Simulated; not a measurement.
# The vacancy V_Ga in Ga2O3 (R-3c) at charge 0

Wanted: the geometry of V_Ga at charge 0 in Ga2O3 (R-3c), and the states that it brings. We take a cell of 80 host atoms with 1 Ga taken out.

Main program and level: unnamed code; plane-wave PAW DFT, PBEsol; relaxation and single points of a defect supercell.

### Step 1. The structure

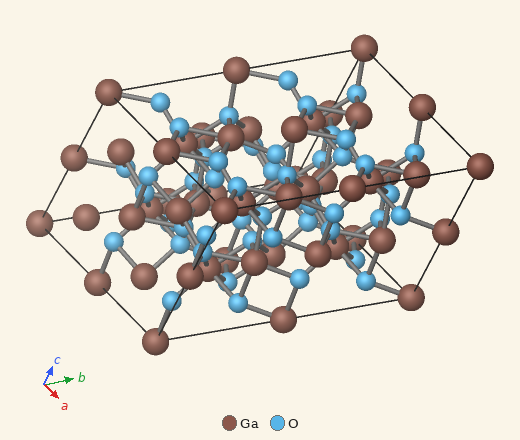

The starting structure, seen slightly off an axis (gallium brown, oxygen blue). Bonds to atoms that aren't drawn are left out. Some periodic images of atoms are drawn too.

The cell holds 79 atoms: 31 Ga and 48 O. Its edges and angles: a = 10.665 Å, b = 10.665 Å, c = 10.665 Å, α = 55.9°, β = 55.9°, γ = 55.9°. It derives from Ga2O3 (space group R-3c). Nearest the centre at fractional (0.572, 0.572, 0.572): O57 at 1.93 Å, O35 at 1.93 Å, O66 at 1.93 Å, O68 at 2.08 Å, O39 at 2.08 Å, O60 at 2.08 Å, Ga73 at 2.84 Å, Ga11 at 2.95 Å.

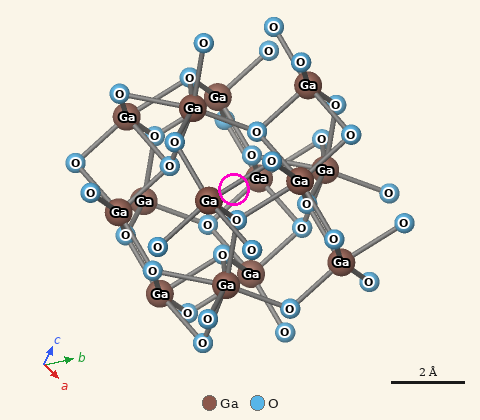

The atoms within 5 Å of the centre. A ring marks the centre wherever it is empty.

Coordinates:

```xyz
79
Lattice="5.0010 2.8873 8.9658 -5.0010 2.8873 8.9658 0.0000 -5.7747 8.9658" Properties=species:S:1:pos:R:3 pbc="T T T"
Ga    0.0000    0.0000   11.5084
Ga    0.0000    0.0000    8.6647
Ga    0.0000    0.0000    1.9403
Ga    0.0000    0.0000    4.7840
O     0.7571    1.5760    5.6036
O     0.9863   -1.4437    5.6036
O    -1.7434   -0.1323    5.6036
O    -0.7571   -1.5760    7.8451
O     1.7434    0.1323    7.8451
O    -0.9863    1.4437    7.8451
Ga    0.0000   -2.8873   15.9913
Ga    0.0000   -2.8873   13.1476
Ga    0.0000   -2.8873    6.4232
Ga    0.0000   -2.8873    9.2670
O     0.7571   -1.3114   10.0866
O     0.9863   -4.3310   10.0866
O    -1.7434   -3.0197   10.0866
O    -0.7571   -4.4633   12.3280
O     1.7434   -2.7550   12.3280
O    -0.9863   -1.4437   12.3280
Ga   -2.5005    1.4437   15.9913
Ga   -2.5005    1.4437   13.1476
Ga   -2.5005    1.4437    6.4232
Ga   -2.5005    1.4437    9.2670
O    -1.7434    3.0197   10.0866
O    -1.5142    0.0000   10.0866
O    -4.2439    1.3114   10.0866
O    -3.2576   -0.1323   12.3280
O    -0.7571    1.5760   12.3280
O    -3.4868    2.8873   12.3280
Ga   -2.5005   -1.4437   20.4742
Ga   -2.5005   -1.4437   17.6305
Ga   -2.5005   -1.4437   10.9061
Ga   -2.5005   -1.4437   13.7499
O    -1.7434    0.1323   14.5695
O    -1.5142   -2.8873   14.5695
O    -4.2439   -1.5760   14.5695
O    -3.2576   -3.0197   16.8109
O    -0.7571   -1.3114   16.8109
O    -3.4868    0.0000   16.8109
Ga    2.5005    1.4437   15.9913
Ga    2.5005    1.4437   13.1476
Ga    2.5005    1.4437    6.4232
Ga    2.5005    1.4437    9.2670
O     3.2576    3.0197   10.0866
O     3.4868    0.0000   10.0866
O     0.7571    1.3114   10.0866
O     1.7434   -0.1323   12.3280
O     4.2439    1.5760   12.3280
O     1.5142    2.8873   12.3280
Ga    2.5005   -1.4437   20.4742
Ga    2.5005   -1.4437   17.6305
Ga    2.5005   -1.4437   10.9061
Ga    2.5005   -1.4437   13.7499
O     3.2576    0.1323   14.5695
O     3.4868   -2.8873   14.5695
O     0.7571   -1.5760   14.5695
O     1.7434   -3.0197   16.8109
O     4.2439   -1.3114   16.8109
O     1.5142    0.0000   16.8109
Ga    0.0000    2.8873   20.4742
Ga    0.0000    2.8873   17.6305
Ga    0.0000    2.8873   10.9061
Ga    0.0000    2.8873   13.7499
O     0.7571    4.4633   14.5695
O     0.9863    1.4437   14.5695
O    -1.7434    2.7550   14.5695
O    -0.7571    1.3114   16.8109
O     1.7434    3.0197   16.8109
O    -0.9863    4.3310   16.8109
Ga    0.0000    0.0000   24.9572
Ga    0.0000    0.0000   22.1134
Ga    0.0000    0.0000   18.2328
O     0.7571    1.5760   19.0524
O     0.9863   -1.4437   19.0524
O    -1.7434   -0.1323   19.0524
O    -0.7571   -1.5760   21.2938
O     1.7434    0.1323   21.2938
O    -0.9863    1.4437   21.2938
```

The host's dielectric constants go in as inputs: (4.48, 4.48, 4.34) for the electrons alone, (13.08, 13.08, 18.82) with the ions, from a response run on this crystal (DFPT, PBEsol) at that run's own cell.

The cell's shortest repeat is 10.0 Å.

Spin is on, and the cell's moment is fixed at 3 μB.

### Step 2. Relaxation, PBEsol

Random displacements of about 0.05 Å break the site symmetry at the start, so that the relaxation can reach a distorted minimum if there is one. Forces are taken at one point at (¼, ¼, ¼). The moment is locked at 3 μB to get this spin state; other moments, where tried, are runs of their own.

File q0_M3.relax/input.yaml:

```yaml
crystal:
  lattice:
    - [2.50051634, 1.4436738, 4.48291352]
    - [-2.50051634, 1.4436738, 4.48291352]
    - [0.0, -2.88734754, 4.48291354]
  atoms:
    - { symbol: Ga, position: [0.85572467, 0.85572467, 0.85572467] }
    - { symbol: Ga, position: [0.64427533, 0.64427533, 0.64427533] }
    - { symbol: Ga, position: [0.14427533, 0.14427533, 0.14427533] }
    - { symbol: Ga, position: [0.35572467, 0.35572467, 0.35572467] }
    - { symbol: O, position: [0.75, 0.4472156, 0.0527844] }
    - { symbol: O, position: [0.4472156, 0.0527844, 0.75] }
    - { symbol: O, position: [0.0527844, 0.75, 0.4472156] }
    - { symbol: O, position: [0.25, 0.5527844, 0.9472156] }
    - { symbol: O, position: [0.9472156, 0.25, 0.5527844] }
    - { symbol: O, position: [0.5527844, 0.9472156, 0.25] }
  supercell: [2, 2, 2]
  defects: [{ vacancy: 72 }]
basis:
  ecutwfc: 420
  xc_grid: 2
hamiltonian:
  xc: pbesol
  pseudopotentials: { kind: paw, paw: { folder: soft_1 }, xc_functional: pbe }
kpoints:
  mp_grid: { grid: [1, 1, 1], shift: [0.25, 0.25, 0.25] }
magnetization:
  spin_polarized: true
  initial_magnetization: 3
  spin_locking: { lock_magnetization: hard }
scf:
  occupations: { method: fixed }
  max_iter: 60
output:
  forces: true
  charged_corrections:
    epsilon: [4.48, 4.48, 4.34]
    static_epsilon: [13.08, 13.08, 18.82]
relax:
  f_tol: 0.02
  max_steps: 80
  random_displacement: { amplitude: 0.05, seed: 4988 }
checkpoint:
  write: "../q0_M3.relax.run"
  compress: false
  write_wavefunctions: true
  write_every: 100000
```

Launch:

```bash
$ dft run input.yaml --threads 8 --pin off --max-ram 15073MiB --backend cpu --events-out ev --progress --plain --runs-dir out
```

Numbers of over 12 decimals in the logs are rounded to 6 here.

The program printed:

```text
[... repeated set-up lines and file paths are left out, and long positions are rounded to six places ...]
Engine: dft, aarch64-unknown-linux-gnu
Pseudopotentials: kind: paw
Pseudopotential: Ga, paw, valence charge 13, recommended cutoff 420 eV (normal), soft_1/Ga.paw
Pseudopotential: O, paw, valence charge 6, recommended cutoff 420 eV (normal), soft_1/O.paw
Functional definition: PBEsol
  exchange = pbesol_x
  correlation = pbesol_c
Crystal: 79 atoms, lattice volume = 776.784 Å³
Basis set: ecut = 420 eV, 15215 PW (Γ), exchange–correlation on 144×144×144 points (8 copies of the dense FFT grid, shifted against one another)
Bands: 426, of which v1, the nominal top of the filled ones, is band 346 counted from 1 (345 counted from 0)
Symmetry: 1 space group operations
k-points: 1
Non-local potential: Ga, projectors of the file, l = 0: 2, l = 1: 2, l = 2: 3, l = 3: 1
Non-local potential: O, projectors of the file, l = 0: 2, l = 1: 2, l = 2: 1
PAW form: soft (Blöchl's): semilocal exchange-correlation on the pseudo side does not see the compensation charge
PAW frozen core: Ga, regenerated for the run's functional, and the local potential with it (the file was generated under x = pbe(κ = 0.804, μ = 0.219515), c = pbe(β = 0.066725))
PAW frozen core: O, regenerated for the run's functional, and the local potential with it (the file was generated under x = pbe(κ = 0.804, μ = 0.219515), c = pbe(β = 0.066725))
PAW one-centre angular grid: Ga, 590 points (default); XC on 64 Gauss nodes
PAW one-centre angular grid: O, 110 points (default); XC on 64 Gauss nodes
Initial density: superposition of atomic densities (chi_scale 0.1, normalization cell, long waves kept (reshape's long-wave potential 0.42 eV rms))
Starting moments: Σ|m| = 3 μB on 79 of 79 sites
Initial wavefunctions: pseudopotential atomic-orbital guess
Functional: x = pbesol(κ = 0.804, μ = 0.123457), c = pbesol(β = 0.046)
SCF iter   1: F=—  HF=-142996.584795 eV  |F-HF|=—  |Δ(HF+E_count)|=         —  Δρ=6.92e-2 (↑5.67e-2 ↓6.92e-2)  dr2=5.74e1  dr2_m=1.86e0  M=3.000 μB ∫|m|=3.150 μB  β_m=0.30  ethr=3.10e-3  ⟨swp⟩=4.0  Hψ=2346  notcnv=0  defer=146
preconditioner: auto → Resta (q_TF=auto, 2.676 Å⁻¹)  ε∞=4.5  [insulator: Δε(μ)=0.070 eV  Ē_g=18.769 eV  n_scr=264 (ndim 8)  ℏωp=35.0 eV  f_vac=0.003  ε∞_Penn≈4.5]
spin=Collinear: Resta preconditioning applied to the charge; magnetization (m = ρ↑ − ρ↓) channel mixes plain (no charge-response kernel on spin).
SCF iter   2: F=—  HF=-142987.446098 eV  |F-HF|=—  |Δ(HF+E_count)|=    9.14e0  Δρ=5.08e-2 (↑3.89e-2 ↓5.08e-2)  dr2=3.17e1  dr2_m=1.60e0  M=3.000 μB ∫|m|=3.163 μB  β_m=0.48  ethr=3.10e-3  ⟨swp⟩=3.0  Hψ=1537  notcnv=0  defer=156
SCF iter   3: F=—  HF=-142984.036272 eV  |F-HF|=—  |Δ(HF+E_count)|=    3.41e0  Δρ=4.31e-2 (↑2.23e-2 ↓4.31e-2)  dr2=2.66e1  dr2_m=1.81e0  M=3.000 μB ∫|m|=3.258 μB  β_m=0.52  ethr=3.10e-3  ⟨swp⟩=2.5  Hψ=1532  notcnv=0  defer=154
SCF iter   4: F=—  HF=-142979.584643 eV  |F-HF|=—  |Δ(HF+E_count)|=    4.45e0  Δρ=2.56e-2 (↑6.37e-3 ↓2.56e-2)  dr2=7.74e0  dr2_m=9.82e-1  M=3.000 μB ∫|m|=3.289 μB  β_m=0.49  ethr=3.10e-3  ⟨swp⟩=2.5  Hψ=1311  notcnv=0  defer=156
SCF iter   5: F=—  HF=-142979.163171 eV  |F-HF|=—  |Δ(HF+E_count)|=   4.21e-1  Δρ=2.38e-2 (↑4.55e-3 ↓2.38e-2)  dr2=7.71e0  dr2_m=8.36e-1  M=3.000 μB ∫|m|=3.272 μB  β_m=0.40  ethr=1.12e-3  ⟨swp⟩=2.0  Hψ=1529  notcnv=0  defer=157
SCF iter   6: F=—  HF=-142978.814892 eV  |F-HF|=—  |Δ(HF+E_count)|=   3.48e-1  Δρ=1.29e-2 (↑2.60e-3 ↓1.29e-2)  dr2=1.61e0  dr2_m=3.12e-1  M=3.000 μB ∫|m|=3.260 μB  β_m=0.54  ethr=1.12e-3  ⟨swp⟩=2.0  Hψ=1305  notcnv=0  defer=156
SCF iter   7: F=—  HF=-142978.948552 eV  |F-HF|=—  |Δ(HF+E_count)|=   1.34e-1  Δρ=1.33e-2 (↑1.45e-3 ↓1.33e-2)  dr2=1.73e0  dr2_m=2.94e-1  M=3.000 μB ∫|m|=3.288 μB  β_m=0.52  ethr=2.33e-4  ⟨swp⟩=2.0  Hψ=1127  notcnv=0  defer=156
SCF iter   8: F=—  HF=-142978.987200 eV  |F-HF|=—  |Δ(HF+E_count)|=   3.86e-2  Δρ=1.41e-2 (↑1.80e-3 ↓1.41e-2)  dr2=2.40e0  dr2_m=3.10e-1  M=3.000 μB ∫|m|=3.299 μB  β_m=0.39  ethr=2.33e-4  ⟨swp⟩=2.0  Hψ=1307  notcnv=0  defer=156
SCF iter   9: F=—  HF=-142978.905176 eV  |F-HF|=—  |Δ(HF+E_count)|=   8.20e-2  Δρ=6.86e-3 (↑8.26e-4 ↓6.86e-3)  dr2=4.43e-1  dr2_m=8.53e-2  M=3.000 μB ∫|m|=3.287 μB  β_m=0.61  ethr=2.33e-4  ⟨swp⟩=1.5  Hψ=928  notcnv=0  defer=155
SCF iter  10: F=—  HF=-142978.911200 eV  |F-HF|=—  |Δ(HF+E_count)|=   6.02e-3  Δρ=6.34e-3 (↑8.90e-4 ↓6.34e-3)  dr2=3.96e-1  dr2_m=6.32e-2  M=3.000 μB ∫|m|=3.287 μB  β_m=0.45  ethr=6.42e-5  ⟨swp⟩=2.0  Hψ=1019  notcnv=0  defer=157
SCF iter  11: F=—  HF=-142978.893822 eV  |F-HF|=—  |Δ(HF+E_count)|=   1.74e-2  Δρ=1.92e-3 (↑3.47e-4 ↓1.92e-3)  dr2=3.28e-2  dr2_m=5.93e-3  M=3.000 μB ∫|m|=3.287 μB  β_m=0.57  ethr=5.73e-5  ⟨swp⟩=2.0  Hψ=710  notcnv=0  defer=157
SCF iter  12: F=—  HF=-142978.895218 eV  |F-HF|=—  |Δ(HF+E_count)|=   1.40e-3  Δρ=4.18e-3 (↑2.48e-4 ↓4.18e-3)  dr2=1.66e-1  dr2_m=3.00e-2  M=3.000 μB ∫|m|=3.288 μB  β_m=0.57  ethr=4.75e-6  ⟨swp⟩=2.0  Hψ=1031  notcnv=0  defer=157
SCF iter  13: F=—  HF=-142978.895416 eV  |F-HF|=—  |Δ(HF+E_count)|=   1.98e-4  Δρ=2.24e-3 (↑2.74e-4 ↓2.24e-3)  dr2=5.66e-2  dr2_m=7.94e-3  M=3.000 μB ∫|m|=3.289 μB  β_m=0.41  ethr=4.75e-6  ⟨swp⟩=2.0  Hψ=1308  notcnv=0  defer=157
SCF iter  14: F=—  HF=-142978.894198 eV  |F-HF|=—  |Δ(HF+E_count)|=   1.22e-3  Δρ=1.81e-3 (↑1.25e-4 ↓1.81e-3)  dr2=3.06e-2  dr2_m=5.71e-3  M=3.000 μB ∫|m|=3.289 μB  β_m=0.45  ethr=4.75e-6  ⟨swp⟩=1.5  Hψ=703  notcnv=0  defer=151
SCF iter  15: F=—  HF=-142978.893891 eV  |F-HF|=—  |Δ(HF+E_count)|=   3.07e-4  Δρ=1.58e-3 (↑6.65e-5 ↓1.58e-3)  dr2=2.39e-2  dr2_m=4.35e-3  M=3.000 μB ∫|m|=3.289 μB  β_m=0.33  ethr=4.43e-6  ⟨swp⟩=1.5  Hψ=812  notcnv=0  defer=151
SCF iter  16: F=—  HF=-142978.893592 eV  |F-HF|=—  |Δ(HF+E_count)|=   2.99e-4  Δρ=1.87e-4 (↑4.29e-5 ↓1.87e-4)  dr2=3.09e-4  dr2_m=6.45e-5  M=3.000 μB ∫|m|=3.289 μB  β_m=0.34  ethr=3.46e-6  ⟨swp⟩=1.0  Hψ=701  notcnv=0  defer=151
SCF iter  17: F=—  HF=-142978.892776 eV  |F-HF|=—  |Δ(HF+E_count)|=   8.16e-4  Δρ=7.81e-5 (↑3.12e-5 ↓7.81e-5)  dr2=4.28e-5  dr2_m=1.15e-5  M=3.000 μB ∫|m|=3.289 μB  β_m=0.49  ethr=4.47e-8  ⟨swp⟩=2.0  Hψ=1005  notcnv=0  defer=151
SCF iter  18: F=—  HF=-142978.892790 eV  |F-HF|=—  |Δ(HF+E_count)|=   1.39e-5  Δρ=2.13e-4 (↑2.03e-5 ↓2.13e-4)  dr2=4.86e-4  dr2_m=7.76e-5  M=3.000 μB ∫|m|=3.289 μB  β_m=0.37  ethr=6.20e-9  ⟨swp⟩=2.0  Hψ=1310  notcnv=0  defer=151  recentre
SCF iter  19: F=—  HF=-142978.892781 eV  |F-HF|=—  |Δ(HF+E_count)|=   9.29e-6  Δρ=3.57e-5 (↑8.21e-6 ↓3.57e-5)  dr2=1.49e-5  dr2_m=2.30e-6  M=3.000 μB ∫|m|=3.289 μB  β_m=0.34  ethr=6.20e-9  ⟨swp⟩=2.0  Hψ=1305  notcnv=0  defer=151
[...]
SCF iter  12: F=—  HF=-142981.084131 eV  |F-HF|=—  |Δ(HF+E_count)|=   2.34e-5  Δρ=8.52e-4 (↑1.70e-5 ↓8.52e-4)  dr2=7.27e-3  dr2_m=1.27e-3  M=3.000 μB ∫|m|=3.303 μB  β_m=0.20  ethr=6.02e-8  ⟨swp⟩=1.0  Hψ=700  notcnv=0  defer=152  recentre
SCF iter  13: F=—  HF=-142981.084074 eV  |F-HF|=—  |Δ(HF+E_count)|=   5.72e-5  Δρ=1.03e-4 (↑1.22e-5 ↓1.03e-4)  dr2=1.04e-4  dr2_m=1.93e-5  M=3.000 μB ∫|m|=3.302 μB  β_m=0.19  ethr=6.02e-8  ⟨swp⟩=1.0  Hψ=700  notcnv=0  defer=152
SCF iter  14: F=—  HF=-142981.084084 eV  |F-HF|=—  |Δ(HF+E_count)|=   9.77e-6  Δρ=1.19e-4 (↑1.15e-5 ↓1.19e-4)  dr2=1.46e-4  dr2_m=2.49e-5  M=3.000 μB ∫|m|=3.302 μB  β_m=0.21  ethr=1.51e-8  ⟨swp⟩=1.5  Hψ=701  notcnv=0  defer=152
SCF iter  15: F=—  HF=-142981.084082 eV  |F-HF|=—  |Δ(HF+E_count)|=   1.11e-6  Δρ=5.12e-5 (↑7.28e-6 ↓5.12e-5)  dr2=2.67e-5  dr2_m=4.43e-6  M=3.000 μB ∫|m|=3.302 μB  β_m=0.22  ethr=1.51e-8  ⟨swp⟩=1.0  Hψ=700  notcnv=0  defer=152
SCF iter  16: F=—  HF=-142981.083250 eV  |F-HF|=—  |Δ(HF+E_count)|=   8.33e-4  Δρ=3.15e-5 (↑3.84e-6 ↓3.15e-5)  dr2=9.82e-6  dr2_m=1.70e-6  M=3.000 μB ∫|m|=3.302 μB  β_m=0.19  ethr=3.86e-9  ⟨swp⟩=1.0  Hψ=774  notcnv=0  defer=152
SCF iter  17: F=—  HF=-142981.083250 eV  |F-HF|=—  |Δ(HF+E_count)|=   1.26e-7  Δρ=1.27e-5 (↑1.41e-6 ↓1.27e-5)  dr2=1.60e-6  dr2_m=2.93e-7  M=3.000 μB ∫|m|=3.302 μB  β_m=0.17  ethr=1.42e-9  ⟨swp⟩=1.0  Hψ=700  notcnv=0  defer=152
SCF iter  18: F=—  HF=-142981.083250 eV  |F-HF|=—  |Δ(HF+E_count)|=   6.90e-9  Δρ=6.41e-6 (↑9.39e-7 ↓6.41e-6)  dr2=3.95e-7  dr2_m=7.81e-8  M=3.000 μB ∫|m|=3.302 μB  β_m=0.21  ethr=2.32e-10  ⟨swp⟩=1.0  Hψ=700  notcnv=0  defer=152
SCF iter  19: F=—  HF=-142981.083250 eV  |F-HF|=—  |Δ(HF+E_count)|=   6.32e-9  Δρ=3.19e-6 (↑6.70e-7 ↓3.19e-6)  dr2=1.12e-7  dr2_m=1.87e-8  M=3.000 μB ∫|m|=3.302 μB  β_m=0.27  ethr=5.71e-11  ⟨swp⟩=1.5  Hψ=705  notcnv=0  defer=152
SCF iter  20: F=—  HF=-142981.083250 eV  |F-HF|=—  |Δ(HF+E_count)|=   8.67e-9  Δρ=7.77e-6 (↑4.07e-7 ↓7.77e-6)  dr2=5.90e-7  dr2_m=1.05e-7  M=3.000 μB ∫|m|=3.302 μB  β_m=0.18  ethr=1.45e-11  ⟨swp⟩=3.0  Hψ=1692  notcnv=0  recentre
iter 21 did not close the SCF: its close was put off for a magnetic moment that had not settled (scf_convergence_deferred on its scf_iter line)
SCF iter  21: F=-142981.083250 eV  HF=-142981.083250 eV  |F-HF|=2.11e-8  |Δ(HF+E_count)|=   4.54e-9  Δρ=1.60e-6 (↑2.88e-7 ↓1.60e-6)  dr2=2.88e-8  dr2_m=4.51e-9  M=3.000 μB ∫|m|=3.302 μB  β_m=0.19  ethr=1.45e-11  ⟨swp⟩=1.0  Hψ=1560  notcnv=0
iter 22 did not close the SCF: its close was put off for a magnetic moment that had not settled (scf_convergence_deferred on its scf_iter line)
SCF iter  22: F=-142981.083250 eV  HF=-142981.083250 eV  |F-HF|=2.21e-8  |Δ(HF+E_count)|=   1.02e-9  Δρ=1.72e-6 (↑1.68e-7 ↓1.72e-6)  dr2=2.81e-8  dr2_m=5.19e-9  M=3.000 μB ∫|m|=3.302 μB  β_m=0.16  ethr=4.17e-12  ⟨swp⟩=1.0  Hψ=1560  notcnv=0
SCF iter  23: F=-142981.083250 eV  HF=-142981.083250 eV  |F-HF|=4.45e-9  |Δ(HF+E_count)|=  1.16e-10  Δρ=8.49e-7 (↑1.22e-7 ↓8.49e-7)  dr2=6.24e-9  dr2_m=1.37e-9  M=3.000 μB ∫|m|=3.302 μB  ethr=4.07e-12  ⟨swp⟩=1.0  Hψ=1560  notcnv=0
SCF 7 converged in 23 iterations: F = -142981.083250 eV  dr2 = 6.24e-9
relax step   7: F+E_penalty+E_count = -142981.08324976 eV  Δ(F+E_penalty+E_count) = -9.175e-4 eV  max|allowed force component| = 1.295e-2 eV/Å  Δτ_max = 0.0080 Å  (23 SCF iters, accepted)
NSCF: frozen V_eff on 1 k-points
the band table was solved once a step of the walk had ended and its energy, with any forces and stress, was formed, with the checks that follow a solve (3259 applications of the Hamiltonian). They found nothing against the state; [...]
SCF converged after 23 iterations
Stability checked in part: among states of this total moment the steps that led to this state did not find it unstable. No probe was made; neither looks for a lower state of another moment (fixed_total_moment; see scf.lower_state_search)
Magnetization: 3.0000 μB (347.0000 up, 344.0000 down)
Absolute magnetization: 3.2988 μB (∫|ρ↑−ρ↓|, with the PAW one-centre terms)
Spin contamination: 0.0084 ħ² per cell (⟨S²⟩ above its minimum at these occupations)
Per-site moments (μB) at R_I (Å): [(-4.833950588458235e-5, 0.795785), (0.000274304, 0.796408), (8.673073089128108e-5, 0.792254), [... 76 left out ...]
Free energy (F): -142981.083250 eV
Harris-Foulkes:  -142981.083250 eV  (|F-HF|=4.45e-9)
Internal energy: -142981.083250 eV  (E = F + TS)
E sigma→0 (E₀):  -142981.083250 eV
Fermi energy:    8.683122 (↑ 8.412284, ↓ 8.683122) eV
--- Per-component energies (eV) ---
  E_band       = -293.883913
  E_kinetic    = 11580.510322
  E_local      = -52178.680734  (includes V_loc(G=0)·N_el)
  E_nonlocal   = -121.383434
  E_hartree    = 30864.322061
  E_xc         = -5300.341653
  E_vxc        = -6052.117206  (∫ρ·V_xc dr)
  E_paw        = -68368.623266  (= ΣΔE_a)
  E_vpaw       = -15250.889140  (= ΣTr[D̂ρ^β])
  E_aug_tail   = 0.031613  (compensation charges beyond the density's cutoff)
  E_ewald      = -59485.364331
  E_core_change = 28.446172  (= ΣΔE_core)
  E_smearing   = -0.000000  (= −TS)
  E_closure    = -0.000000  (closes the sum)
  Σ components = -142981.083250   (vs F -142981.083250, Δ=0.00e0)
--- Forces (eV/Å), atoms counted from 1 ---
  atom   1  Ga     0.00319321    -0.01189764     0.00048738
  atom   2  Ga     0.00090286    -0.00550849    -0.00207235
  [... 8 atoms left out ...]
  atom  11  Ga     0.00438868    -0.00713674    -0.00028015
  [... 9 atoms left out ...]
  atom  21  Ga    -0.00343076     0.00093033     0.00116484
  [... 13 atoms left out ...]
  atom  35  O      0.00141218    -0.00115268     0.00370579
  [... 3 atoms left out ...]
  atom  39  O     -0.00687842    -0.00087266     0.00069402
  [... 1 atom left out ...]
  atom  41  Ga    -0.00198695    -0.00569667    -0.00565349
  [... 15 atoms left out ...]
  atom  57  O      0.00039178    -0.00658979    -0.00284202
  [... 2 atoms left out ...]
  atom  60  O      0.00314777    -0.00317332     0.00243125
  [... 5 atoms left out ...]
  atom  66  O     -0.00884893     0.00333247     0.00464253
  [... 1 atom left out ...]
  atom  68  O      0.00410608    -0.00147458    -0.00385661
  [... 4 atoms left out ...]
  atom  73  Ga     0.00202413    -0.00377362    -0.00292571
  [... 6 atoms left out ...]
  max |Σ_I F_I| component: 9.13e-6 eV/Å
--- Band table (eV) ---
  k-point 0 ↑: bands = ["-10.2983", "-9.8346", "-9.5253", "-9.5084", [... 418 left out ...] "20.3402", "20.4242", "20.4636", "20.5471"]
  k-point 0 ↓: bands = ["-10.2396", "-9.7676", "-9.4705", "-9.4324", [... 418 left out ...] "20.3734", "20.4479", "20.4815", "20.5729"]
--- Relaxed structure (7 steps of the walk, 6 accepted, 0 SCFs on fresh bases) ---
  F+E_penalty+E_count = -142981.08324976 eV   max|allowed force component| = 1.295e-2 eV/Å
  atoms:
    - { symbol: Ga, position: [0.428095, 0.427506, 0.427425] }
    - { symbol: Ga, position: [0.321557, 0.320915, 0.320559] }
    [... 8 atoms left out ...]
    - { symbol: Ga, position: [0.431412, 0.436509, 0.915392] }
    [... 9 atoms left out ...]
    - { symbol: Ga, position: [0.436514, 0.915965, 0.430766] }
    [... 13 atoms left out ...]
    - { symbol: O, position: [0.360179, 0.740003, 0.520406] }
    [... 3 atoms left out ...]
    - { symbol: O, position: [0.470778, 0.631600, 0.787291] }
    [... 1 atom left out ...]
    - { symbol: Ga, position: [0.916974, 0.430592, 0.435643] }
    [... 15 atoms left out ...]
    - { symbol: O, position: [0.520986, 0.359649, 0.739790] }
    [... 2 atoms left out ...]
    - { symbol: O, position: [0.789341, 0.470436, 0.630662] }
    [... 5 atoms left out ...]
    - { symbol: O, position: [0.740745, 0.520067, 0.359581] }
    [... 1 atom left out ...]
    - { symbol: O, position: [0.631977, 0.788724, 0.469863] }
    [... 4 atoms left out ...]
    - { symbol: Ga, position: [0.674247, 0.673949, 0.673570] }
    [... 6 atoms left out ...]
```

The job ended after 5.1 min (8 threads of Arm Neoverse V1, shared host; peak memory 4 GiB).

(Continued in part 2 of 2.)

[Logs are printed without paths, hosts, clocks, repeated set-up lines and the standing remarks that a program may print on its own settings, such as how far it seeks lower states.]

[Hosts, paths, dates, database ids (printed as entryN), source tags and the programs' standing remarks are cut or masked in the printed files.]

[A defect's name tells the site on which it was built; relaxed atoms can leave that site.]

[For some hosts the program warned that the k-mesh of the response run may be too coarse for force constants and the static dielectric constant; such warnings are not shown here.]
